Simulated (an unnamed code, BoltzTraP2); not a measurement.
# Sr2HN: band edges, effective masses and transport

Wanted: the gap, valleys, effective masses and constant-relaxation-time transport of Sr2HN.

Main program and level: unnamed code; DFT PBEsol, scalar-relativistic, plane waves, PAW.

## (1) The starting structure

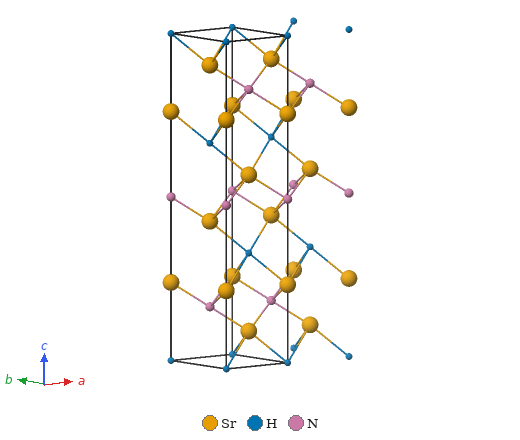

The cell as given, from a free direction (strontium orange, hydrogen blue, nitrogen pink). 2×1×1 cells are drawn. This picture shows the conventional cell, with its axes. Bonds to atoms that aren't drawn are left out. Some periodic images of atoms are drawn too.

As a file:

```cif
data_structure
_symmetry_space_group_name_H-M 'P 1'
_symmetry_Int_Tables_number 1
_cell_length_a 6.6758
_cell_length_b 6.6758
_cell_length_c 6.6758
_cell_angle_alpha 33.192
_cell_angle_beta 33.192
_cell_angle_gamma 33.192
_cell_volume 79.37
loop_
_atom_site_label
_atom_site_type_symbol
_atom_site_fract_x
_atom_site_fract_y
_atom_site_fract_z
_atom_site_occupancy
Sr1 Sr 0.76126 0.76126 0.76126 1
Sr2 Sr 0.23874 0.23874 0.23874 1
H3 H 0.00000 0.00000 0.00000 1
N4 N 0.50000 0.50000 0.50000 1
```

## (2) A first look on a coarse mesh

A coarse mesh with broad smearing shows cheaply whether there is a gap and how far the cell is from rest. The later settings follow from it.

Input file input.yaml:

```yaml
crystal:
  lattice:
    - [1.906749, 1.100862, 6.302261]
    - [-1.906749, 1.100862, 6.302261]
    - [0.0, -2.201724, 6.302261]
  atoms:
    - { symbol: Sr, position: [0.761256, 0.761256, 0.761256] }
    - { symbol: Sr, position: [0.238744, 0.238744, 0.238744] }
    - { symbol: H, position: [1.0, 0.0, 0.0] }
    - { symbol: "N", position: [0.5, 0.5, 0.5] }
kpoints:
  mp_grid: { grid: [6, 6, 6] }
hamiltonian:
  xc: pbesol
scf:
  occupations: { method: gaussian, width: 0.1 }
output:
  forces: true
  stress: true
  eigenvalues: true
```

Run with:

```
$ dft run input.yaml --threads 2 --pin off --max-ram 5120MiB --backend cpu --events-out ev --progress --plain --runs-dir out
```

Numbers of over 12 decimals in the logs are rounded to 6 here.

The log of the run:

```text
basis.fft_grid_basis auto: the FFT boxes are laid along the combinations [[1, 0, -1], [0, 1, -1], [0, 0, 1]] of the cell's own vectors, 3.813, 3.813 and 6.676 Å long. The dense box has 27×27×45 points. Along the cell's own vectors, as sized, it would have 45×45×45, 2.78 times as many. Of the 12 symmetry operations that the crystal satisfies within crystal.symmetry.tolerance (time reversal apart; of a slab, those that [...]
Engine: dft, aarch64-unknown-linux-gnu
Pseudopotentials: kind: paw
Pseudopotential: Sr, paw, valence charge 10, recommended cutoff 420 eV (normal), Sr.paw
Pseudopotential: H, paw, valence charge 1, recommended cutoff 420 eV (normal), H.paw
Pseudopotential: N, paw, valence charge 5, recommended cutoff 420 eV (normal), N.paw
Functional definition: PBEsol
  exchange = pbesol_x
  correlation = pbesol_c
Crystal: 4 atoms, lattice volume = 79.373 Å³
Basis set: ecut = 420 eV, 1533 PW (Γ), FFT grids on a1−a3, a2−a3, a3, exchange–correlation on 54×54×90 points (8 copies of the dense FFT grid, shifted against one another)
Bands: 17, of which v1, the nominal top of the filled ones, is band 13 counted from 1 (12 counted from 0)
Symmetry: 12 space group operations
Space group: R-3m (ITA 166), of the structure as read, at distance tolerance 4.3e-5 Å
k-points: 32 of 216
Non-local potential: Sr, projectors of the file, l = 0: 3, l = 1: 2, l = 2: 2
Non-local potential: H, projectors of the file, l = 0: 2, l = 1: 1
Non-local potential: N, projectors of the file, l = 0: 2, l = 1: 2, l = 2: 1
PAW form: soft (Blöchl's): semilocal exchange-correlation on the pseudo side does not see the compensation charge
PAW frozen core: Sr, regenerated for the run's functional, and the local potential with it (the file was generated under x = pbe(κ = 0.804, μ = 0.219515), c = pbe(β = 0.066725))
PAW frozen core: N, regenerated for the run's functional, and the local potential with it (the file was generated under x = pbe(κ = 0.804, μ = 0.219515), c = pbe(β = 0.066725))
PAW one-centre angular grid: Sr, 110 points (default); XC on 64 Gauss nodes
PAW one-centre angular grid: H, 110 points (default); XC on 64 Gauss nodes
PAW one-centre angular grid: N, 110 points (default); XC on 64 Gauss nodes
Initial density: superposition of atomic densities (neutral atoms: chi_scale 0, normalization atom), corrected by the library's trained network
Initial wavefunctions: pseudopotential atomic-orbital guess
Functional: x = pbesol(κ = 0.804, μ = 0.123457), c = pbesol(β = 0.046)
SCF iter   1: F=—  HF=-7381.295524 eV  |F-HF|=—  |Δ(HF+E_count)|=         —  Δρ=9.80e-3  dr2=9.48e-2  ethr=1.77e-3  ⟨swp⟩=9.1  Hψ=3691  notcnv=0
preconditioner: auto → none  [insulator: Δε(μ)=1.631 eV  Ē_g=13.574 eV  σ=0.100 eV  W_gap=1.00  n_scr=16 (ndim 8)  ℏωp=19.5 eV  f_vac=0.000  D(μ)=0.00/eV (n_scr^D=0)  ε∞_Penn≈3.1]
SCF iter   2: F=—  HF=-7381.277954 eV  |F-HF|=—  |Δ(HF+E_count)|=   1.76e-2  Δρ=1.67e-3  dr2=1.80e-3  ethr=3.65e-4  ⟨swp⟩=2.0  Hψ=996  notcnv=0
SCF iter   3: F=—  HF=-7381.277731 eV  |F-HF|=—  |Δ(HF+E_count)|=   2.24e-4  Δρ=6.22e-4  dr2=2.40e-4  ethr=6.93e-6  ⟨swp⟩=2.4  Hψ=851  notcnv=0
SCF iter   4: F=—  HF=-7381.277752 eV  |F-HF|=—  |Δ(HF+E_count)|=   2.09e-5  Δρ=2.59e-4  dr2=5.47e-5  ethr=9.23e-7  ⟨swp⟩=2.0  Hψ=585  notcnv=0
SCF iter   5: F=—  HF=-7381.277744 eV  |F-HF|=—  |Δ(HF+E_count)|=   8.04e-6  Δρ=6.06e-5  dr2=2.30e-6  ethr=2.11e-7  ⟨swp⟩=2.7  Hψ=856  notcnv=0
SCF iter   6: F=-7381.277744 eV  HF=-7381.277744 eV  |F-HF|=3.84e-9  |Δ(HF+E_count)|=   2.60e-7  Δρ=7.36e-6  dr2=3.22e-8  ethr=3.85e-10  ⟨swp⟩=5.9  Hψ=3360  notcnv=0
SCF 1 converged in 6 iterations: F = -7381.277744 eV  dr2 = 3.22e-8
  greatest PAW one-centre occupation: 0.987 electrons in one spin orbital (limit 2), on the Sr atom at site 1 (counted from 0), in its partial waves of l = 0
SCF converged after 6 iterations
Free energy (F): -7381.277744 eV
Harris-Foulkes:  -7381.277744 eV  (|F-HF|=3.84e-9)
Internal energy: -7381.277744 eV  (E = F + TS)
E sigma→0 (E₀):  -7381.277744 eV
Fermi energy:    7.631414 eV
--- Per-component energies (eV) ---
  E_band       = -175.738167
  E_kinetic    = 632.436503
  E_local      = -1630.628363  (includes V_loc(G=0)·N_el)
  E_nonlocal   = 453.635576
  E_hartree    = 441.036683
  E_xc         = -412.338814
  E_vxc        = -411.460548  (∫ρ·V_xc dr)
  E_paw        = -5410.989574  (= ΣΔE_a)
  E_vpaw       = -101.796385  (= ΣTr[D̂ρ^β])
  E_aug_tail   = -0.000968  (compensation charges beyond the density's cutoff)
  E_ewald      = -1454.725582
  E_core_change = 0.296794  (= ΣΔE_core)
  E_smearing   = -0.000000  (= −TS)
  E_closure    = -0.000000  (closes the sum)
  Σ components = -7381.277744   (vs F -7381.277744, Δ=0.00e0)
--- Forces (eV/Å), atoms counted from 1 ---
  atom   1  Sr    -0.00000000     0.00000000     0.12933146
  atom   2  Sr    -0.00000000     0.00000000    -0.12933146
  atom   3  H      0.00000000     0.00000000     0.00000000
  atom   4  N     -0.00000000     0.00000000     0.00000000
  max |Σ_I F_I| component: 2.78e-17 eV/Å
--- Stress (GPa, compression-positive) ---
       -1.913489       0.000000       0.000000
        0.000000      -1.913489      -0.000000
        0.000000      -0.000000      -1.483004
  P = ⅓ Tr σ = -1.7700 GPa (-17.700 kbar)
--- Band table (eV; the first three rows and the last of 32) ---
  k-point 0: bands = [... 9 lower, 3.2921, 5.2168, 6.5527, 6.5527, 11.1006, 11.3630, 11.4445, 11.4445]
  k-point 1: bands = [... 9 lower, 3.3823, 5.5979, 6.5559, 6.6264, 10.2190, 10.6124, 11.4913, 11.6481]
  k-point 2: bands = [... 9 lower, 3.8556, 5.9870, 6.4585, 6.7266, 9.1832, 9.6781, 11.3982, 12.1225]
  k-point 31: bands = [... 9 lower, 3.0451, 6.1252, 6.5851, 6.5851, 8.8717, 11.4979, 11.6438, 11.6438]
```

The job ended after 1.2 s (2 threads of Arm Neoverse V2, shared host; peak memory 0.33 GiB; 2.2 s of CPU time).

In the SCF lines HF is the Harris–Foulkes energy and dr2 the Hartree energy of the density residual, in eV; the loop may stop once dr2 is under the threshold and the program's other checks hold. Hψ counts applications of the Hamiltonian.

This step gave:

* free energy: -7381.2777 eV
* pressure: -1.770 GPa
* energy per atom: -1845.3194 eV
* volume per atom: 19.84 Å³
* VBM k: 0, 0, -0.5
* CBM k: 0, 0, -0.5
* gap on the ground-state mesh: 1.749 eV
* direct gap on the ground-state mesh: 1.749 eV

Force by atom:

```
atom  x (eV/Å)  y (eV/Å)  z (eV/Å)   size
 Sr1     0.000     0.000     0.129  0.129
 Sr2     0.000     0.000    -0.129  0.129
  H3     0.000     0.000     0.000  0.000
  N4     0.000     0.000     0.000  0.000
```

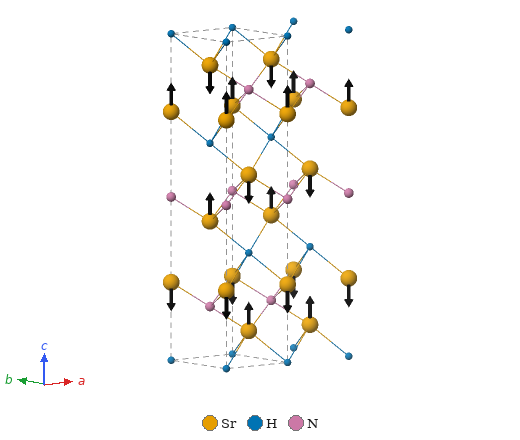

Force as arrows, the longest 0.129 eV/Å. Bonds to atoms that aren't drawn are left out. 2×1×1 conventional cells are drawn. Some periodic images of atoms are drawn too.

The cell starts stretched (-1.8 GPa), and the mesh shows a gap of 1.75 eV.

## (3) Relaxing the structure

Gaps and masses hang on the geometry, which is therefore relaxed at this level first.

input.yaml, the sections that differ from step 2:

```yaml
kpoints:
  mp_grid: { grid: [9, 9, 9] }
scf:
  occupations: { method: gaussian, width: 0.02 }
output:
  forces: true
  stress: true
  eigenvalues: true
  write_density: true
  write_potential: true
  elf: true
  volumetric_format: npy
relax:
  adjacent_minimum: "off"
  f_tol: 0.005
  max_steps: 80
  cell: { stress_tol: 0.05 }
# crystal, hamiltonian: as in step 2
```

The log of the run:

```text
[...]
Crystal: 4 atoms, lattice volume = 79.373 Å³
Basis set: ecut = 420 eV, 1533 PW (Γ), FFT grids on a1−a2, a2, −a2+a3, exchange–correlation on 54×90×54 points (8 copies of the dense FFT grid, shifted against one another)
Bands: 17, of which v1, the nominal top of the filled ones, is band 13 counted from 1 (12 counted from 0)
Symmetry: 12 space group operations
[...]
k-points: 85 of 729
[...]
SCF iter   1: F=—  HF=-7381.295722 eV  |F-HF|=—  |Δ(HF+E_count)|=         —  Δρ=9.78e-3  dr2=9.42e-2  ethr=1.77e-3  ⟨swp⟩=10.0  Hψ=10143  notcnv=0
[...]
SCF iter   6: F=-7381.277891 eV  HF=-7381.277891 eV  |F-HF|=1.54e-8  |Δ(HF+E_count)|=   4.17e-7  Δρ=7.19e-6  dr2=4.36e-8  ethr=3.85e-10  ⟨swp⟩=10.4  Hψ=12683  notcnv=0
SCF 1 converged in 6 iterations: F = -7381.277891 eV  dr2 = 4.36e-8
[...]
relax step   1: F+E_penalty+E_count = -7381.27789082 eV  Δ(F+E_penalty+E_count) = +0.000e0 eV  max|allowed force component| = 1.289e-1 eV/Å  Δτ_max = 0.0000 Å  P = -1.770 GPa  Ω = 79.373 Å³  (6 SCF iters, dr2 threshold 1.00e-7 eV, accepted)
Crystal: 4 atoms, lattice volume = 75.045 Å³
Basis set: ecut = 420 eV, 1455 PW (Γ), FFT grids on a1−a2, a2, −a2+a3, exchange–correlation on 54×90×54 points (8 copies of the dense FFT grid, shifted against one another)
[...]
iter 1 solved again at ethr=3.14e-4 eV; its pass at ethr=3.10e-3 eV (dr2=8.16e-2 eV) is discarded
[...]
SCF iter   6: F=-7381.261024 eV  HF=-7381.261024 eV  |F-HF|=1.36e-8  |Δ(HF+E_count)|=   3.91e-7  Δρ=7.41e-6  dr2=2.98e-8  ethr=1.54e-9  ⟨swp⟩=12.0  Hψ=12780  notcnv=0
SCF 2 converged in 6 iterations: F = -7381.261024 eV  dr2 = 2.98e-8
relax step   2: F+E_penalty+E_count = -7381.26102384 eV  Δ(F+E_penalty+E_count) = +1.687e-2 eV  max|allowed force component| = 6.281e-1 eV/Å  Δτ_max = 0.0318 Å  P = +2.540 GPa  Ω = 75.045 Å³  energy of the carried Pulay correction = +3.990e-3 eV  (6 SCF iters, dr2 threshold 4.00e-7 eV, rejected (line search))
Crystal: 4 atoms, lattice volume = 77.290 Å³
Basis set: ecut = 420 eV, 1497 PW (Γ), FFT grids on a1−a2, a2, −a2+a3, exchange–correlation on 54×90×54 points (8 copies of the dense FFT grid, shifted against one another)
[...]
SCF iter   8: F=-7381.292504 eV  HF=-7381.292504 eV  |F-HF|=1.00e-11  |Δ(HF+E_count)|=  2.26e-10  Δρ=1.72e-7  dr2=7.61e-12  ethr=1.00e-12  ⟨swp⟩=7.5  Hψ=8179  notcnv=0
SCF 3 converged in 8 iterations: F = -7381.292504 eV  dr2 = 7.61e-12
relax step   3: F+E_penalty+E_count = -7381.29250441 eV  Δ(F+E_penalty+E_count) = -1.461e-2 eV  max|allowed force component| = 1.227e-1 eV/Å  Δτ_max = 0.0106 Å  P = -0.553 GPa  Ω = 77.290 Å³  energy of the carried Pulay correction = +1.893e-3 eV  (8 SCF iters, accepted)
[...]
relax step   4: F+E_penalty+E_count = -7381.29423411 eV  Δ(F+E_penalty+E_count) = -1.730e-3 eV  max|allowed force component| = 7.573e-2 eV/Å  Δτ_max = 0.0099 Å  P = +0.191 GPa  Ω = 76.664 Å³  energy of the carried Pulay correction = +2.472e-3 eV  (6 SCF iters, dr2 threshold 4.00e-7 eV, accepted)
[...]
relax step   5: F+E_penalty+E_count = -7381.29463548 eV  Δ(F+E_penalty+E_count) = -4.014e-4 eV  max|allowed force component| = 1.955e-3 eV/Å  Δτ_max = 0.0040 Å  P = -0.007 GPa  Ω = 76.783 Å³  energy of the carried Pulay correction = +2.362e-3 eV  (6 SCF iters, dr2 threshold 4.00e-7 eV, accepted)
[...]
relax step   6: F+E_penalty+E_count = -7381.29259669 eV  Δ(F+E_penalty+E_count) = +2.039e-3 eV  max|allowed force component| = 2.027e-3 eV/Å  Δτ_max = 0.0000 Å  P = -0.047 GPa  Ω = 76.783 Å³  stress off target by 5.11e-2 GPa  SCF on the basis re-selected at this cell (its energy is not comparable with the rows above)  (6 SCF iters)
[...]
relax step   7: F+E_penalty+E_count = -7381.29269605 eV  Δ(F+E_penalty+E_count) = -9.936e-5 eV  max|allowed force component| = 2.993e-4 eV/Å  Δτ_max = 0.0009 Å  P = +0.003 GPa  Ω = 76.690 Å³  energy of the carried Pulay correction = +8.552e-5 eV  (6 SCF iters, accepted)
[...]
SCF iter   1: F=—  HF=-7381.292614 eV  |F-HF|=—  |Δ(HF+E_count)|=         —  Δρ=4.64e-6  dr2=6.48e-9  ethr=1.08e-6  ⟨swp⟩=3.1  Hψ=14369  notcnv=0
eigensolver tolerance schedule: the retry pair's looser diagonalisation over-reported the residual by 43212.08 of it (diagonalisation noise at an unbounded share of the residual, at the tolerance the schedule requests for it); recorded, not acted on — ethr = c·dr2/N_el stays at c = 1.0e-1
[...]
SCF iter   2: F=—  HF=-7381.292606 eV  |F-HF|=—  |Δ(HF+E_count)|=   7.70e-6  Δρ=2.67e-6  dr2=5.09e-9  ethr=2.49e-11  ⟨swp⟩=4.3  Hψ=4349  notcnv=0
[...]
SCF iter   6: F=-7381.292606 eV  HF=-7381.292606 eV  |F-HF|=5.46e-12  |Δ(HF+E_count)|=  3.64e-12  Δρ=1.10e-7  dr2=9.62e-12  ethr=1.00e-12  ⟨swp⟩=5.0  Hψ=6696  notcnv=0
SCF 8 converged in 6 iterations: F = -7381.292606 eV  dr2 = 9.62e-12
relax step   8: F+E_penalty+E_count = -7381.29260639 eV  Δ(F+E_penalty+E_count) = +8.966e-5 eV  max|allowed force component| = 2.870e-4 eV/Å  Δτ_max = 0.0000 Å  P = +0.002 GPa  Ω = 76.690 Å³  stress off target by 2.00e-3 GPa  SCF on the basis re-selected at this cell (its energy is not comparable with the rows above)  (6 SCF iters)
[...]
SCF converged after 6 iterations
Free energy (F): -7381.292606 eV
[...]
Internal energy: -7381.292606 eV  (E = F + TS)
E sigma→0 (E₀):  -7381.292606 eV
Fermi energy:    8.026230 eV
[...]
--- Forces (eV/Å), atoms counted from 1 ---
  atom   1  Sr     0.00000000     0.00000000     0.00028698
  atom   2  Sr     0.00000000    -0.00000000    -0.00028698
  atom   3  H     -0.00000000    -0.00000000    -0.00000000
  atom   4  N      0.00000000     0.00000000     0.00000000
  max |Σ_I F_I| component: 1.16e-18 eV/Å
--- Stress (GPa, compression-positive) ---
        0.002004       0.000000      -0.000000
        0.000000       0.002004      -0.000000
       -0.000000      -0.000000       0.001043
  P = ⅓ Tr σ = 0.0017 GPa (0.017 kbar)
--- Band table (eV; the first three rows and the last of 85) ---
  k-point 0: bands = [... 9 lower, 3.5963, 5.4897, 6.8547, 6.8547, 11.5108, 11.7820, 11.8394, 11.8394]
  k-point 1: bands = [... 9 lower, 3.6161, 5.6880, 6.8834, 6.8945, 10.9438, 11.5178, 11.9411, 11.9578]
  k-point 2: bands = [... 9 lower, 3.7891, 6.0966, 6.8335, 6.9781, 10.2888, 10.4940, 11.7989, 12.2042]
  k-point 84: bands = [... 9 lower, 3.4716, 6.4533, 6.7004, 6.9186, 9.6765, 10.7533, 11.9989, 12.2654]
--- Relaxed structure (6 steps of the walk, 5 accepted, 2 SCFs on fresh bases) ---
  F+E_penalty+E_count = -7381.29260639 eV   max|allowed force component| = 2.870e-4 eV/Å   (the final SCF, on the basis selected at the relaxed cell)
  cell:  # Å, volume = 76.6899 Å³
    - [1.883067, 1.087189, 6.243325]
    - [-1.883067, 1.087189, 6.243325]
    - [0, -2.174379, 6.243325]
  atoms:
    - { symbol: Sr, position: [0.760961, 0.760961, 0.760961] }
    - { symbol: Sr, position: [0.239039, 0.239039, 0.239039] }
    - { symbol: H, position: [1.000000, -1.1102230246251565e-16, -5.551115123125783e-17] }
    - { symbol: N, position: [0.500000, 0.500000, 0.500000] }
```

Wall time 27 s (2 threads); peak memory 0.41 GiB.

Step by step:

| step | energy less that of the first step (eV) | largest force component (eV/Å) | pressure (GPa) | volume (Å³) |
| --- | --- | --- | --- | --- |
| 1 | 0.0000 | 0.1289 | -1.77 | 79.37 |
| 2 | 0.0169 | 0.6281 | 2.54 | 75.05 |
| 3 | -0.0146 | 0.1227 | -0.55 | 77.29 |
| 4 | -0.0163 | 0.0757 | 0.19 | 76.66 |
| 5 | -0.0167 | 0.0020 | -0.01 | 76.78 |
| 6* | -0.0147 | 0.0020 | -0.05 | 76.78 |
| 7 | -0.0148 | 0.0003 | 0.00 | 76.69 |
| 8* | -0.0147 | 0.0003 | 0.00 | 76.69 |

Relaxation steps marked * repeat the geometry before them on a plane-wave basis chosen anew for their cell, so energy and pressure can jump there. Relaxation step 2 was tried and not accepted.

The run keeps the 12 symmetry operations that it works with, so distortions that break them were not tested.

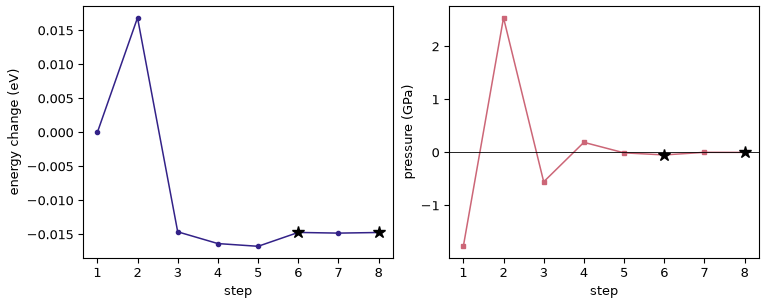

Energy and pressure along the relaxation. Stars mark steps on a basis chosen anew.

| conventional cell, symmetrised | before | after | change |
| --- | --- | --- | --- |
| a (Å) | 3.813 | 3.766 | -1.2 % |
| b (Å) | 3.813 | 3.766 | -1.2 % |
| c (Å) | 18.907 | 18.730 | -0.9 % |
| volume (Å³/atom) | 19.84 | 19.17 | -3.4 % |

The relaxed structure:

```xyz
4
Lattice="1.8831 1.0872 6.2433 -1.8831 1.0872 6.2433 0.0000 -2.1744 6.2433" Properties=species:S:1:pos:R:3 pbc="T T T"
Sr    0.0000    0.0000   14.2528
Sr    0.0000    0.0000    4.4772
H     1.8831    1.0872    6.2433
N     0.0000    0.0000    9.3650
```

Numbers from this step:

```yaml
free_energy: -7381.2926 eV
pressure: 0.001684 GPa
energy_per_atom: -1845.3232 eV
volume_per_atom: 19.17 Å³
vbm_k: 0.2222, 0.4444, -0.3333
cbm_k: 0, 0, 0.4444
gap_on_the_ground_state_mesh: 1.849 eV
direct_gap_on_the_ground_state_mesh: 1.879 eV
```

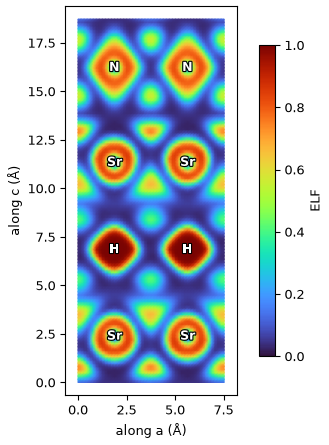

ELF in the ac plane of the conventional cell at fractional y = 0.000, with atoms of Sr and H and N within 0.2 Å of it. It is the smooth field of the valence electrons, not physical close to the nuclei. The map starts off the cell's origin, so that atoms lie inside it.

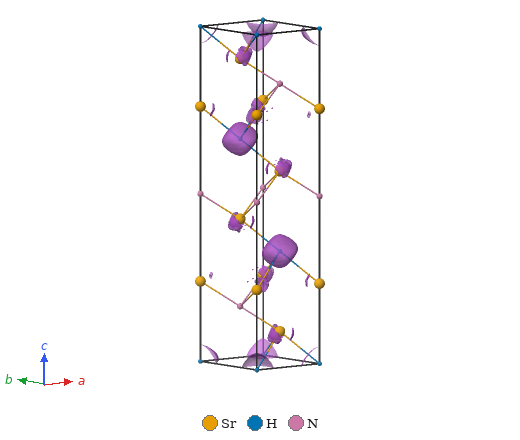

Surface of ELF = 0.85. Bonds to atoms that aren't drawn are left out.

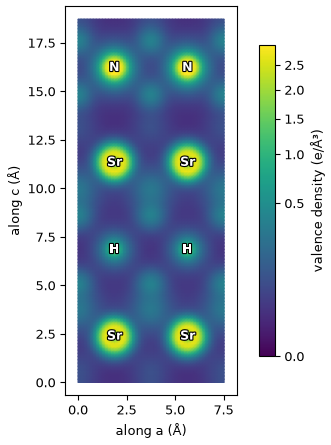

Valence density in the ac plane of the conventional cell at fractional y = 0.000, with atoms of Sr and H and N within 0.2 Å of it. It is the smooth field of the valence electrons, not physical close to the nuclei. The map starts off the cell's origin, so that atoms lie inside it. The colour scale is stretched toward low values.

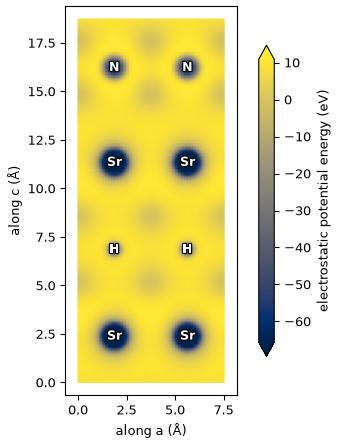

Electrostatic potential energy in the ac plane of the conventional cell at fractional y = 0.000, with atoms of Sr and H and N within 0.2 Å of it. With pseudopotentials it is smooth inside the atoms' cores, unlike the true potential. The map starts off the cell's origin, so that atoms lie inside it.

(Continued in part 2 of 4.)

[Launcher and loader lines and one remark on files are left out of these logs.]

[Logs are printed without paths, hosts, clocks, repeated set-up lines and the standing remarks that a program may print on its own settings, such as how far it seeks lower states.]

[Hosts, paths, dates, database ids (printed as entryN), source tags and the programs' standing remarks are cut or masked in the printed files.]
